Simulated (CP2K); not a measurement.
**C6H12 (cis-3-Methyl-2-pentene), step by step**

We compute a structure relaxation (PM6), then vibrational wavenumbers of C6H12 (cis-3-Methyl-2-pentene). 

The calculation is run with CP2K 2026.2.

**What was measured.**

CRC Handbook of Chemistry and Physics quotes, for the gas at 298.15 K: heat of formation -14.9 kcal/mol.

The results are compared with them further down.

## 1. The system as given

The species is C6H12 (18 atoms), meant as a singlet with charge 0. SMILES: `C/C=C(/C)CC`. The shape is that of a GFN2-xTB optimisation. This is one conformer, not always the lowest. The run starts from this shape.

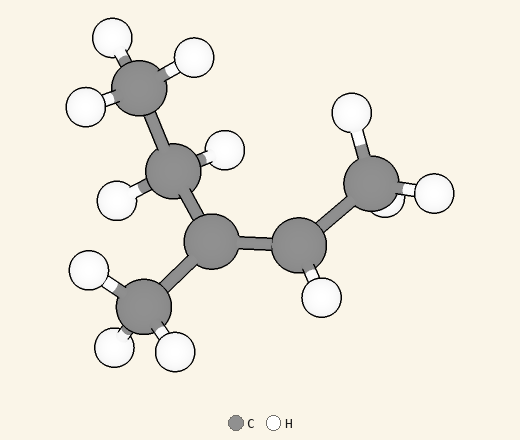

Viewed from a chosen angle; carbon grey, hydrogen white.

## 2. A structure relaxation at PM6 (run 1)

molecule.xyz reads:

```xyz
18

C      1.142310     1.712060     0.937610
C      1.347590     0.381960     0.276970
C      0.429130    -0.292060    -0.404340
C      0.729480    -1.615700    -1.042370
C     -0.984990     0.197130    -0.578920
C     -1.904210    -0.353110     0.513020
H      1.041210     2.500750     0.190240
H      0.242490     1.716970     1.549670
H      1.990240     1.956170     1.572070
H      2.342690    -0.034300     0.363990
H      0.027200    -2.372690    -0.694900
H      1.738950    -1.945460    -0.810790
H      0.626870    -1.542440    -2.125280
H     -1.359860    -0.124400    -1.553310
H     -1.009450     1.287230    -0.551990
H     -2.918650     0.016910     0.378850
H     -1.552270    -0.049030     1.496270
H     -1.928740    -1.440000     0.483200
```

gas.inp reads:

```
&GLOBAL
  PROJECT_NAME gas
  RUN_TYPE GEO_OPT
  PRINT_LEVEL LOW
&END

# ionic moves
&MOTION
  &GEO_OPT
    OPTIMIZER LBFGS
    MAX_ITER 100
    MAX_FORCE 1.0E-04
    RMS_FORCE 6.7E-05
  &END
  # extra output
  &PRINT
    &TRAJECTORY
      &EACH
        GEO_OPT 1
      &END
    &END
    &FORCES ON
      &EACH
        GEO_OPT 1
      &END
    &END
    &RESTART OFF
    &END
    &RESTART_HISTORY OFF
    &END
  &END
&END

&FORCE_EVAL
  METHOD QUICKSTEP
  &DFT
    &QS
      METHOD PM6
      EPS_DEFAULT 1.0E-10
      &SE
        &COULOMB
          CUTOFF [angstrom] 50
          RC_RANGE [angstrom] 0
        &END
        &EXCHANGE
          CUTOFF [angstrom] 50
          RC_RANGE [angstrom] 0
        &END
      &END
    &END
    &POISSON
      PERIODIC NONE
      POISSON_SOLVER ANALYTIC
    &END
    # self-consistent field
    &SCF
      SCF_GUESS ATOMIC
      EPS_SCF 1.0E-07
      MAX_SCF 100
      &DIAGONALIZATION
        ALGORITHM STANDARD
      &END
      &MIXING
        METHOD DIRECT_P_MIXING
        ALPHA 0.4
      &END
    &END
    # extra output
    &PRINT
      &MOMENTS
        PERIODIC F
        REFERENCE COM
        MAX_MOMENT 1
      &END
      &MULLIKEN OFF
      &END
      &HIRSHFELD OFF
      &END
    &END
  &END
  &SUBSYS
    &CELL
      ABC 15.3 14.9 13.7
      PERIODIC NONE
    &END
    &TOPOLOGY
      COORD_FILE_NAME molecule.xyz
      COORD_FILE_FORMAT XYZ
      &CENTER_COORDINATES
      &END
    &END
  &END
&END
```

Started as:

```bash
$ OMP_NUM_THREADS=1 cp2k.psmp -i gas.inp -o gas.out
```

Log:

```text
CP2K| version string:                                       CP2K version 2026.2
[...]
 GLOBAL| Method name                                                        CP2K
[...]
 GLOBAL| Run type                                                        GEO_OPT
[...]
                             - Atoms:                                         18
[...]
                             - Spherical basis functions:                     36
[...]
 Number of electrons:                                                         36
[...]
     1 P_Mix/Diag. 0.40E+00    0.0     0.84070374       -21.7606963934 -2.18E+01
[...]
  *** SCF run converged in    21 steps ***
[...]
 ENERGY| Total FORCE_EVAL ( QS ) energy [hartree]            -33.015540090553770
[...]
 OPT| Step number                                                              1
[...]
 OPT| Total energy [hartree]                                      -33.0162064190
[...]
 OPT| Step number                                                             24
[...]
 OPT| Total energy [hartree]                                      -33.0171705259
[...]
 OPT| Step number                                                             25
[...]
 OPT| Total energy [hartree]                                      -33.0171708300
[...]
 ***                    GEOMETRY OPTIMIZATION COMPLETED                      ***
[...]
    12 DIIS/Diag.  0.54E-07    0.0     0.00000007       -33.0171708300 -4.26E-14
  *** SCF run converged in    12 steps ***
  Core-core repulsion energy [eV]:                           3283.25362642463051
  Core Hamiltonian energy [eV]:                             -1421.01105854707907
  Two-electron integral energy [eV]:                        -5521.37095438011966
  Electronic energy [eV]:                                   -4181.69653573713913
  Total energy [eV]:                                         -898.44290931250850
  Atomic reference energy [eV]:                               897.74819967889891
  Heat of formation [kcal/mol]:                               -16.02038600442872
[...]
 SE_DIPOLE| Moment [Debye]          0.46414195       0.11124555       0.13434334
 SE_DIPOLE| Derivative [a.u.]       0.00000000       0.00000000       0.00000000
 ENERGY| Total FORCE_EVAL ( QS ) energy [hartree]            -33.017170829995777
[...]
```

Run time: 1.9 s. Hardware: 1 thread of Intel Xeon 6975P-C (Granite Rapids), shared host; peak memory 0.19 GiB.

The path in brief:

```
step  energy from the first frame kept (eV)  largest force (eV/Å)
   1                                 0.0000                0.7912
   3                                -0.0157                0.2188
   5                                -0.0240                0.1410
   7                                -0.0258                0.0427
   9                                -0.0260                0.0624
  11                                -0.0260                0.0134
  13                                -0.0261                0.0144
  15                                -0.0261                0.0081
  17                                -0.0261                0.0126
  19                                -0.0262                0.0244
  21                                -0.0262                0.0068
  23                                -0.0262                0.0182
  25                                -0.0262                0.0056
  26                                -0.0262                0.0056
```

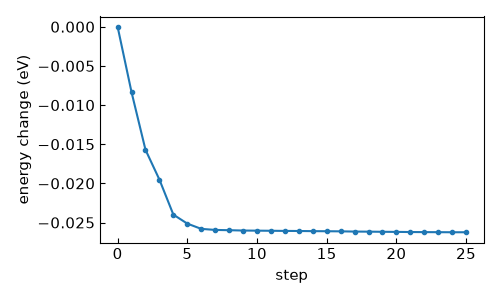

Energy along the run.

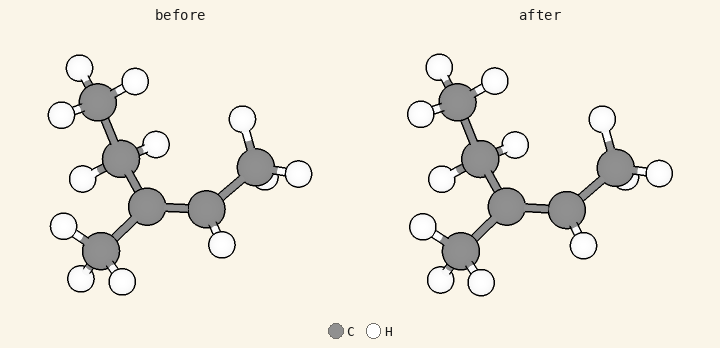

Before and after, at one scale.

After the run. Some bond lengths: C1–C2 1.492 Å, C2–C3 1.342 Å, C3–C4 1.500 Å, C3–C5 1.508 Å, C5–C6 1.529 Å, C1–H7 1.099 Å, C1–H8 1.099 Å, C1–H9 1.097 Å, C2–H10 1.090 Å, C4–H11 1.098 Å, C4–H12 1.097 Å, C4–H13 1.098 Å, C5–H14 1.109 Å, C5–H15 1.109 Å, C6–H16 1.095 Å, C6–H17 1.097 Å. Some angles: C1–C2–C3 124.9°, C2–C3–C4 121.2°, C2–C3–C5 123.8°, C4–C3–C5 115.0°, C3–C5–C6 111.4°, C1–C2–H10 114.4°, C3–C2–H10 120.6°, C2–C1–H7 111.2°, C2–C1–H8 111.9°, C2–C1–H9 111.7°.

## 3. Vibrational wavenumbers at PM6 (run 2)

molecule.xyz reads:

```xyz
18

C      9.090944     9.091304     8.065041
C      9.301949     7.772660     7.399746
C      8.362139     7.093426     6.724107
C      8.668145     5.772112     6.084533
C      6.945026     7.576400     6.544012
C      6.027703     7.034625     7.640663
H      8.987265     9.897226     7.324780
H      8.183556     9.097356     8.684330
H      9.931369     9.355265     8.718529
H     10.312996     7.377175     7.494047
H      7.966773     4.998890     6.426153
H      9.680006     5.413663     6.309165
H      8.580476     5.833550     4.991681
H      6.561673     7.270845     5.549439
H      6.912092     8.684932     6.540525
H      5.004621     7.405657     7.519908
H      6.377900     7.332985     8.636073
H      5.988996     5.939378     7.626150
```

mol.inp reads:

```
&GLOBAL
    PROJECT_NAME mol
    RUN_TYPE VIBRATIONAL_ANALYSIS
    PRINT_LEVEL LOW
&END

&FORCE_EVAL
    METHOD QS
    &DFT
        &QS
            METHOD PM6
            EPS_DEFAULT 1.0E-10
            &SE
                &COULOMB
                    CUTOFF [angstrom] 50
                    RC_RANGE [angstrom] 0
                &END
                &EXCHANGE
                    CUTOFF [angstrom] 50
                    RC_RANGE [angstrom] 0
                &END
            &END
        &END
        ! isolated system
        &POISSON
            PERIODIC NONE
            POISSON_SOLVER ANALYTIC
        &END
        ! SCF settings
        &SCF
            SCF_GUESS ATOMIC
            EPS_SCF 1.0E-08
            MAX_SCF 100
            &DIAGONALIZATION
                ALGORITHM STANDARD
            &END
            &MIXING
                METHOD DIRECT_P_MIXING
                ALPHA 0.4
            &END
        &END
        &PRINT
            &MOMENTS
                PERIODIC F
                REFERENCE COM
                MAX_MOMENT 1
            &END
            &MULLIKEN OFF
            &END
            &HIRSHFELD OFF
            &END
        &END
    &END
    &SUBSYS
        &CELL
            ABC 15.3 14.9 13.7
            PERIODIC NONE
        &END
        &TOPOLOGY
            COORD_FILE_NAME molecule.xyz
            COORD_FILE_FORMAT XYZ
            &CENTER_COORDINATES
            &END
        &END
    &END
&END

! normal modes by finite differences
&VIBRATIONAL_ANALYSIS
    DX 0.01
    INTENSITIES T
    NPROC_REP 1
    &PRINT
        &PROGRAM_RUN_INFO ON
        &END
    &END
&END
```

Started as:

```bash
$ OMP_NUM_THREADS=1 cp2k.psmp -i mol.inp > mol.out 2>&1
```

Log:

```text
CP2K| version string:                                       CP2K version 2026.2
[...]
 GLOBAL| Method name                                                        CP2K
[...]
 GLOBAL| Run type                                           VIBRATIONAL_ANALYSIS
[...]
                             - Atoms:                                         18
[...]
                             - Spherical basis functions:                     36
[...]
  Dipole moment [Debye]
    X=    0.46470016 Y=    0.10752757 Z=    0.13458565     Total=     0.49560237
 VIB| REPLICA Nr.    1- Energy and Forces for particle:   15  coordinate: Z + DZ
[...]
 VIB|Frequency (cm^-1)  4.3331705735E+01    5.4215339072E+01    7.5102005750E+01
 VIB|IR int (KM/Mole)   2.2506185864E-01    2.1412569110E-02    3.8269553262E-01
[...]
 VIB|Frequency (cm^-1)  2.7002096219E+03    2.7433598587E+03    2.7536977163E+03
 VIB|IR int (KM/Mole)   6.5467748664E+01    3.7457154835E+01    8.9693662420E+01
[...]
 VIB|Frequency (cm^-1)  2.7857023148E+03    2.7880639873E+03    2.7890301074E+03
 VIB|IR int (KM/Mole)   4.7515441847E+01    1.7059069261E+01    1.5523652237E+01
[...]
```

Wall time 6 s (1 thread of Intel Xeon 6975P-C (Granite Rapids), shared host); peak memory 0.19 GiB.

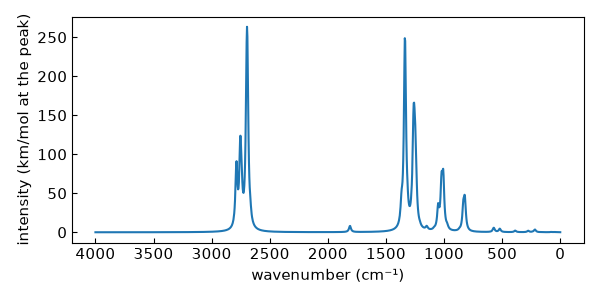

Harmonic infrared spectrum, unscaled, lines broadened by 10 cm⁻¹.

## 4. Outcome

| quantity | value |
| --- | --- |
| run 1, PM6: total energy at the end | -33.01717 Eh |
| run 1, PM6: dipole moment | 0.50 D |
| run 1, PM6: heat of formation | -16.0 kcal/mol |
| run 2, PM6: lowest harmonic wavenumber | 43 cm⁻¹ |
| run 2, PM6: highest harmonic wavenumber | 2789 cm⁻¹ |
| run 2, PM6: zero-point energy | 394.7 kJ/mol |

In words: The optimisation (run 1, PM6) took 25 steps. The measured heat of formation at 298 K is -14.9 kcal/mol (CRC Handbook of Chemistry and Physics); the method is off by -1.1 kcal/mol. All 48 modes (run 2, PM6) are real, so the shape is a minimum at this level.
